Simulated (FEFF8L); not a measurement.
# EXAFS of Ba₂NiTeO₆ at the Te K edge

Ba₂NiTeO₆ (space group R3̄m, No. 166); a = 5.797 Å and c = 28.595 Å. The EXAFS of one Te site was computed with FEFF from the structure: scattering paths within 5 Å, amplitude factor 0.9. Left: the oscillations, weighted by k². Right: the size of their Fourier transform over k from 3 to 14.5 1/Å. Ticks at the foot mark the neighbours' distances.

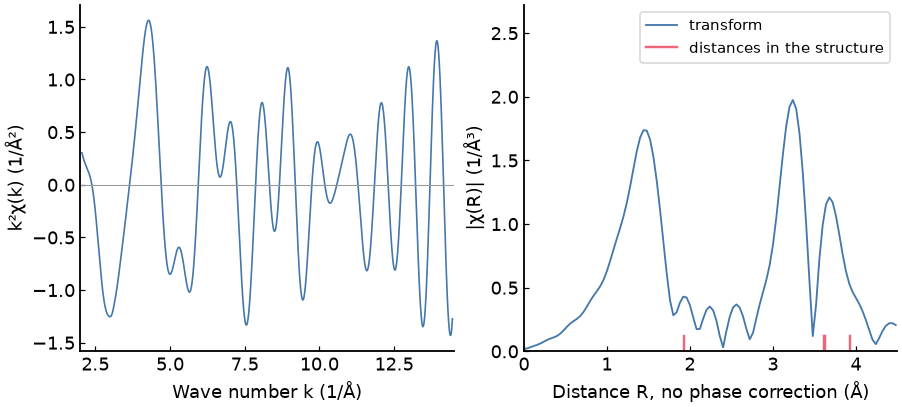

The transform's first clear peak stands at 1.46 Å, 0.47 Å short of the nearest shell (six O at 1.93 Å): without a phase correction peaks appear at too small a distance. Farther out follow two Ba at 3.62 Å, six Ba at 3.63 Å and six Ni at 3.93 Å. The crystal has two inequivalent Te sites, over which a measurement averages. The highest peak lies at 3.24 Å. Thermal motion is put in for 20 K by a Debye model, whose Debye temperature of 390 K is assumed. As all pairs share one Debye temperature, stiff bonds come out too soft and soft ones too stiff.

The run (FEFF8L, EXAFS paths, Ba2NiTeO6, core hole full) took 10 s on 1 thread of Arm Neoverse V2, shared host.
